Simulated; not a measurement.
## Single-point calculation of SnS2

- system: SnS2 (slab, 6 atoms in the cell)
- method: DFT PBE+D3(BJ), scalar-relativistic, plane waves, PAW, no spin polarisation

The structure derives from an entry of the Crystallography Open Database. It belongs to a series of runs on one base structure; here: clean surface.

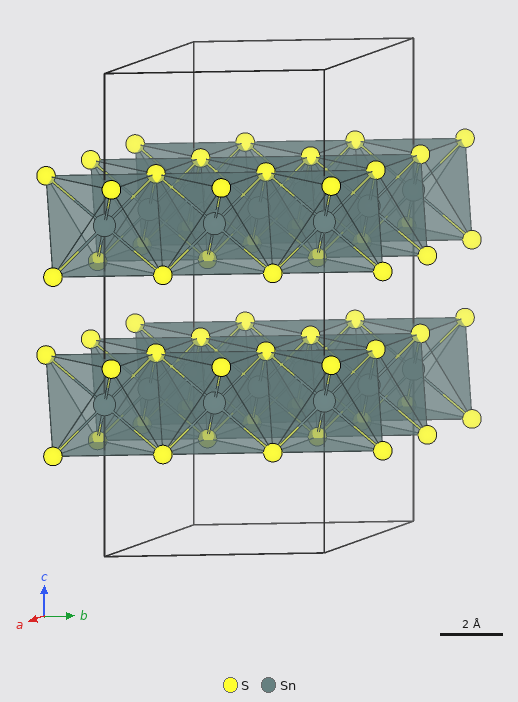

**Figure 1.** The structure as given in the input (polyhedral view of the 2 × 2 repeat of the cell, with the vacuum cut short, seen slightly off an axis; polyhedra are completed across the faces of the cell).

### Key numbers

```csv
quantity,value
outcome,converged
electrons treated,52
free energy,−15660.5114 eV
"work function, top face",5.86 eV
"work function, bottom face",5.86 eV
Fermi energy,0.366 eV
gap on the k-point mesh,1.44 eV
work function (upper face),5.86 eV
largest force (length of the vector),0.006 eV/Å
hardware,"1 thread of Arm Neoverse V2, 112 GiB of memory available, shared host"
wall time,83 s
peak memory,0.74 GiB
```

Notes on the run: the exchange-correlation potential is rough where the density is thin.

### Input file
```yaml
crystal:
  lattice:
    - [3.59830034, 0.0, 0.0]
    - [-1.79915017, 3.11621951, 0.0]
    - [0.0, 0.0, 25.3937334486]
  atoms:
    - { symbol: S, position: [0.3333333331, 0.6666666661, 0.3244552274] }
    - { symbol: Sn, position: [0.0, 0.0, 0.3837695384] }
    - { symbol: S, position: [0.6666666669, 0.3333333331, 0.4430142749] }
    - { symbol: S, position: [0.3333333331, 0.6666666661, 0.5569854234] }
    - { symbol: Sn, position: [0.0, 0.0, 0.6162309643] }
    - { symbol: S, position: [0.6666666669, 0.3333333331, 0.6755445715] }
basis:
  ecutwfc: 420.0
  fft_grid_basis: typed
kpoints:
  mp_grid: { grid: [27, 27, 1] }
hamiltonian:
  xc: pbe
  dispersion: d3bj
  pseudopotentials: { kind: paw }
scf:
  occupations: { method: gaussian, width: 0.05 }
output:
  forces: true
  eigenvalues: true
  band_densities:
    - { e_range: [-2.75, -1.95] }
    - { e_range: [-1.95, -1.35] }
    - { e_range: [-1.35, -1.0] }
    - { e_range: [-1.0, 0.0] }
    - { e_range: [0.0, 1.0] }
    - { e_range: [1.0, 1.35] }
    - { e_range: [1.35, 1.95] }
    - { e_range: [1.95, 2.55] }
  band_residual_tolerance: 1.0e-05
  write_potential: true
  elf: true
  write_density: true
  volumetric_format: npy
efield:
  axis: 3
  dipole_correction: true
  ramp_width: 0.04
checkpoint:
  read: start.run
  write: ck
  compress: false
  write_wavefunctions: false
  write_every: 100000
```

Run as:
```bash
dft run input.yaml --threads 1 --pin off --max-ram 2211MiB --backend cpu --events-out ev --progress --plain --runs-dir out
```

### Log
```
Engine: dft, aarch64-unknown-linux-gnu
Pseudopotentials: kind: paw
Pseudopotential: S, paw, valence charge 6, recommended cutoff 420 eV (normal), S.paw
Pseudopotential: Sn, paw, valence charge 14, recommended cutoff 420 eV (normal), Sn.paw
Functional definition: PBE
  parameter kappa = 0.804
  parameter beta = 0.06672455060314922
  exchange = pbe_x(kappa = kappa, mu = beta*pi^2/3)
  correlation = pbe_c(beta = beta)
Crystal: 6 atoms, lattice volume = 284.742 Å³
Basis set: ecut = 420 eV, 5497 PW (Γ), exchange–correlation on 50×50×360 points (8 copies of the dense FFT grid, shifted against one another)
Bands: 32, of which v1, the nominal top of the filled ones, is band 26 counted from 1 (25 counted from 0)
Symmetry: 6 space group operations
k-points: 75 of 729 (time reversal used)
Non-local potential: S, projectors of the file, l = 0: 2, l = 1: 2, l = 2: 2
Non-local potential: Sn, projectors of the file, l = 0: 2, l = 1: 2, l = 2: 2, l = 3: 2
PAW form: soft (Blöchl's): semilocal exchange-correlation on the pseudo side does not see the compensation charge
PAW one-centre angular grid: S, 110 points (default); XC on 64 Gauss nodes
PAW one-centre angular grid: Sn, 590 points (default); XC on 64 Gauss nodes
Initial density: read from a saved state, or passed on in memory by an earlier SCF of this step, an earlier step, the calling program or the single point that the run made first
Stability of the state it starts from, as read at its close in the unpolarized treatment: not read negative (Ritz values of 1 − χ₀K, real part plus size of imaginary part, from 1.0 to 1.1, by its mixing steps under the symmetry group of the SCF that read it)
Initial wavefunctions: pseudopotential atomic-orbital guess
Functional: x = pbe(κ = 0.804, μ = 0.2195149727645171), c = pbe(β = 0.06672455060314922)
iter 1 solved again at ethr=1.41e-6 eV; its pass at ethr=3.10e-3 eV (dr2=7.31e-4 eV) is discarded
SCF iter   1: F=—  HF=-15660.511389 eV  |F-HF|=—  |Δ(HF+E_count)|=         —  Δρ=8.66e-6  dr2=2.95e-7  ethr=1.41e-6  p=0.000 e·Å  D=1.49e-5 V/Å  ΔV_dip=-0.00 eV  dr2_dipole=9.41e-9  V_vac-E_F(+/−)=5.86/5.86 eV  ⟨swp⟩=4.3  Hψ=21357  notcnv=0
efield: sawtooth ramp at fractional position 0.9800 (handed on by an earlier solve), width 0.0400; the density the first Hamiltonian is built on has a dipole p = 0.000 e·Å; the dipole correction subtracts the counter field D = 1.49e-5 V/Å, which shifts the + side's vacuum level by -0.00 eV against the − side's; the planar-averaged density in the ramp window peaks in size at 7.9e-8 e/Å³
eigensolver tolerance schedule: the retry pair's looser diagonalisation over-reported the residual by 2476.34 of it (diagonalisation noise at an unbounded share of the residual, at the tolerance the schedule requests for it); recorded, not acted on — ethr = c·dr2/N_el stays at c = 1.0e-1
preconditioner: auto → Resta (q_TF=auto, 2.055 Å⁻¹)  ε∞=2.0  [insulator: Δε(μ)=1.442 eV  Ē_g=15.598 eV  σ=0.050 eV  W_gap=1.00  n_scr=34 (ndim 8)  ℏωp=15.9 eV  f_vac=0.522  D(μ)=0.00/eV (n_scr^D=0)  ε∞_Penn≈2.0  vacuum switching on, ρ_ref=1.8e-2 e/Å³]
SCF iter   2: F=—  HF=-15660.511386 eV  |F-HF|=—  |Δ(HF+E_count)|=   3.15e-6  Δρ=3.72e-6  dr2=8.76e-8  ethr=1.92e-10  p=-0.000 e·Å  D=-1.29e-5 V/Å  ΔV_dip=0.00 eV  dr2_dipole=2.19e-8  V_vac-E_F(+/−)=5.86/5.86 eV  ⟨swp⟩=20.3  Hψ=26761  notcnv=0
SCF iter   3: F=-15660.511386 eV  HF=-15660.511386 eV  |F-HF|=7.37e-8  |Δ(HF+E_count)|=   2.74e-9  Δρ=2.52e-6  dr2=6.07e-8  ethr=1.68e-10  p=0.000 e·Å  D=2.20e-5 V/Å  ΔV_dip=-0.00 eV  dr2_dipole=2.52e-8  V_vac-E_F(+/−)=5.86/5.86 eV  ⟨swp⟩=13.5  Hψ=19646  notcnv=0
SCF 1 converged in 3 iterations: F = -15660.511386 eV  dr2 = 6.07e-8
  greatest PAW one-centre occupation: 0.993 electrons in one spin orbital (limit 2), on the Sn atom at site 1 (counted from 0), in its partial waves of l = 2
WARN: The input density's exchange-correlation potential varies sharply where the density is thin. Do not read a vacuum level from v_tot or v_xc, or from such a field of the output density. On a cell that repeats whose density bears no net charge and no dipole along the vacuum's axis use v_es (v_loc + v_h of the components); under efield.dipole_correction with no amplitude use v_es + v_field, which holds any external_charges[].barrier, or the levels of the report's work_function block, which leave it out; under a non-zero efield.amplitude the vacuum is tilted and has no level; on a cell that repeats and bears such a dipole with no correction it is tilted too, and efield.dipole_correction with no amplitude gives each side of its ramp a level where efield: is served; in a cell that repeats whose density bears a net charge (total_charge, or a fill off its count) it is curved and has none; of a slab under crystal.periodic whose density bears no net charge use v_es, which has a level on each side, short of where the two are joined; of another it falls or rises all the way out and has none; of a slab beside external_charges read slab_vacuum_level instead, which it has where they leave it neutral. The grid or the basis barely resolves most such structure, and the values can differ between equally converged runs; as a rule a tighter scf.convergence.dr2_threshold does not remove it. Where the density itself ripples (under the LDA too) a higher basis.ecutwfc lessens it. The files hold the spikes' plane waves up to the density's cutoff. Files: v_tot and the like, and their columns of v_z.tsv (output.write_potential); v_xc and the like, and their columns of v_comp_z.tsv (output.write_potential_components); where files of the output density stand in their place, no point of their own thin density is over the threshold below, and this is of outcome.potential() and, of a run that writes arrays (npy), the arrays of these names. Measured: with its Gaussian average of σ = 0.25 Å subtracted twice, the exchange-correlation potential is over 0.1 eV at 3 of the grid points where the equally averaged density (valence and model cores) is under 1e-3 e/Å³, and 0.161 eV at the most among them, at an averaged density of 1.1e-8 e/Å³. See output.write_potential in the manual, Limitations
SCF converged after 3 iterations
Free energy (F): -15660.511386 eV
Harris-Foulkes:  -15660.511386 eV  (|F-HF|=7.37e-8)
Internal energy: -15660.511386 eV  (E = F + TS)
E sigma→0 (E₀):  -15660.511386 eV
Fermi energy:    0.366104 eV
Dipole field:    D = -0.000157 V/Å  (p = -0.000247 e·Å, saw-weighted, corrected)
Work function:   Φ+ = 5.8643 eV   Φ− = 5.8603 eV
Levels:          The Fermi level and band energies are counted from a zero that moves with the ramp; work functions are not
--- Per-component energies (eV) ---
  E_band       = -593.651140
  E_kinetic    = 802.961157
  E_local      = -32846.867191  (includes V_loc(G=0)·N_el)
  E_nonlocal   = 54.285556
  E_hartree    = 16342.383629
  E_xc         = -1150.128156
  E_vxc        = -538.467155  (∫ρ·V_xc dr)
  E_paw        = -10686.824381  (= ΣΔE_a)
  E_vpaw       = -750.343265  (= ΣTr[D̂ρ^β])
  E_aug_tail   = 0.000005  (compensation charges beyond the density's cutoff)
  E_efield     = 0.000000  (sawtooth field / dipole correction)
  E_vefield    = 0.000000  (∫n·V_field dr)
  E_ewald      = 11825.395948
  E_disp       = -1.717953  (pairwise vdW)
  E_smearing   = -0.000000  (= −TS)
  E_closure    = -0.000000  (closes the sum)
  Σ components = -15660.511386   (vs F -15660.511386, Δ=0.00e0)
--- Forces (eV/Å), atoms counted from 1 ---
  atom   1  S      0.00000000    -0.00000000    -0.00115021
  atom   2  Sn     0.00000000     0.00000000     0.00320379
  atom   3  S      0.00000000     0.00000000    -0.00576408
  atom   4  S      0.00000000    -0.00000000     0.00616162
  atom   5  Sn     0.00000000    -0.00000000    -0.00392090
  atom   6  S      0.00000000     0.00000000     0.00152928
  max |Σ_I F_I| component: 5.95e-5 eV/Å
--- Band table (eV; the first three rows and the last of 75) ---
  k-point 0: bands = ["-21.2642", "-21.2642", "-21.2639", "-21.2639", "-21.2098", "-21.2095", "-21.1821", "-21.1821", "-21.1819", "-21.1819", "-14.1633", "-14.0651", "-12.4496", "-12.2497", "-5.9078", "-5.3190", "-1.9981", "-1.0085", "-0.8856", "-0.8856", "-0.8287", "-0.8287", "-0.4996", "-0.4996", "-0.4302", "-0.4302", "2.0143", "2.6679", "3.5727", "3.6075", "5.1047", "5.1047"]
  k-point 1: bands = ["-21.2650", "-21.2647", "-21.2632", "-21.2629", "-21.2091", "-21.2088", "-21.1830", "-21.1827", "-21.1822", "-21.1819", "-14.1473", "-14.0491", "-12.4367", "-12.2375", "-5.9033", "-5.3232", "-1.9947", "-1.0964", "-0.9867", "-0.9404", "-0.9000", "-0.8796", "-0.5656", "-0.4968", "-0.4832", "-0.4113", "2.1043", "2.7048", "3.6673", "3.7054", "5.0832", "5.1395"]
  k-point 2: bands = ["-21.2675", "-21.2672", "-21.2601", "-21.2598", "-21.2070", "-21.2067", "-21.1853", "-21.1850", "-21.1823", "-21.1820", "-14.0993", "-14.0013", "-12.3987", "-12.2013", "-5.8914", "-5.3376", "-1.9951", "-1.3784", "-1.3296", "-1.0753", "-1.0074", "-0.9651", "-0.7285", "-0.6819", "-0.4579", "-0.3778", "2.3204", "2.7789", "3.9093", "3.9544", "5.0277", "5.0891"]
  k-point 74: bands = ["-21.2822", "-21.2819", "-21.2817", "-21.2814", "-21.1893", "-21.1893", "-21.1890", "-21.1890", "-21.1518", "-21.1515", "-11.6400", "-11.6399", "-11.5956", "-11.5951", "-7.4218", "-7.3779", "-4.3033", "-4.3032", "-4.0188", "-4.0187", "-3.8673", "-3.6696", "-1.5427", "-1.5427", "-0.9824", "-0.9823", "1.8708", "2.4283", "5.1477", "5.1478", "5.9507", "5.9507"]
--- Band densities, each state counted as filled ---
  window                                       electrons  max residual (eV)  cut levels
  e_range: [-2.75, -1.95]                       2.570645             3.4e-9           0
  e_range: [-1.95, -1.35]                       3.569273             2.2e-9           0
  e_range: [-1.35, -1]                          3.396433             3.3e-9           0
  e_range: [-1, 0]                              1.327846             3.0e-9           0
  e_range: [0, 1]                               0.279835             1.8e-6           0
  e_range: [1, 1.35]                            0.493827             2.1e-6           0
  e_range: [1.35, 1.95]                         1.736626             3.0e-6           0
  e_range: [1.95, 2.55]                         1.489712             3.4e-6           0
```

### File band_densities.tsv
```
# window	n_electrons	max_residual_ev	n_cut_levels
# fermi_ev = 0.366104
# range_zeros_ev = 0.366104
# range_zeros_ev: from where a range's energies are measured, in spin up and in spin down where the run solves two channels
e_range_-2.75_-1.95	2.570645	3.447e-9	0
e_range_-1.95_-1.35	3.569273	2.229e-9	0
e_range_-1.35_-1	3.396433	3.297e-9	0
e_range_-1_0	1.327846	3.039e-9	0
e_range_0_1	0.279835	1.800e-6	0
e_range_1_1.35	0.493827	2.097e-6	0
e_range_1.35_1.95	1.736626	2.988e-6	0
e_range_1.95_2.55	1.489712	3.427e-6	0
```

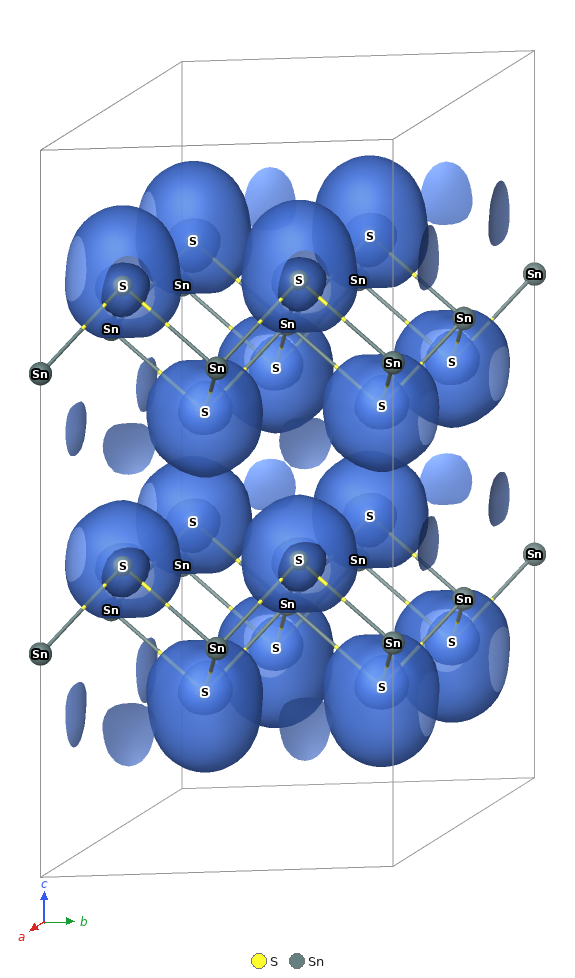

**Figure 2.** Isosurface of the electron localisation function at 0.7 (blue), seen slightly off an axis. Only the valence region is drawn (cores and ρ < 0.01 e/Å³ removed). Sticks mark near contacts. Counts are for one cell; the picture repeats the cell along the surface. Along the contacts the grid gives the following. Sn–S (2.56 Å): the ELF is about 0.55 at the midpoint. The fields are those of the smooth PAW valence density.

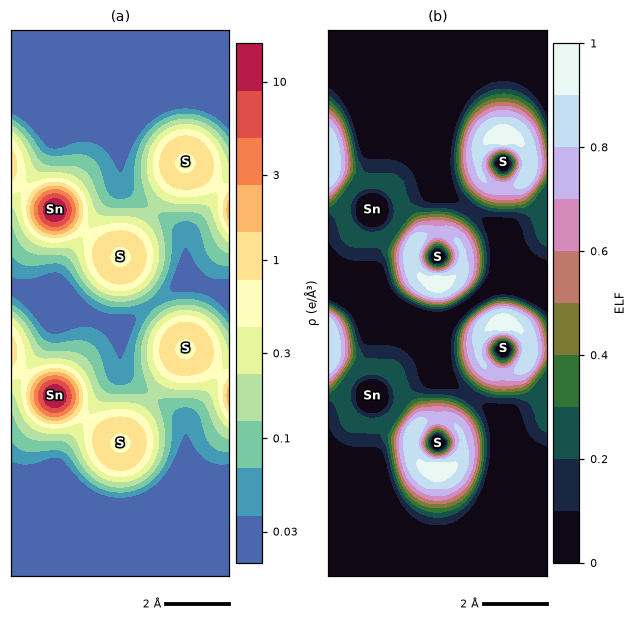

**Figure 3.** (a) valence pseudo-density; (b) ELF on the (110) plane of the calculation cell, a cut from vacuum to vacuum. The section cuts through S and Sn sites. Sn–S (2.56 Å): ρ at the midpoint is about 0.45 e/Å³; the ELF is about 0.55 at the midpoint. The density dies away to nearly zero in the vacuum.

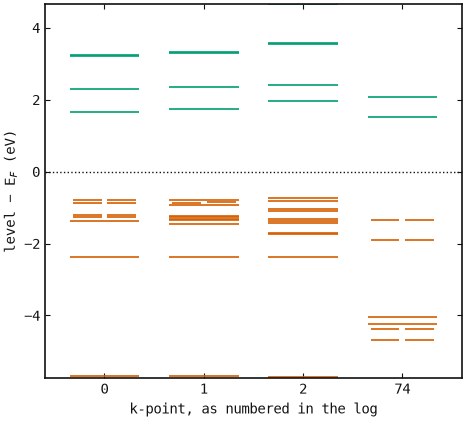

**Figure 4.** Kohn–Sham levels near the Fermi level (dotted) at the few k-points that the log prints; levels within 0.02 eV of each other stand side by side. Among these points the highest filled and lowest empty levels are 2.25 eV apart; the gap on the full mesh, 1.44 eV, has an edge at a point that isn't printed.
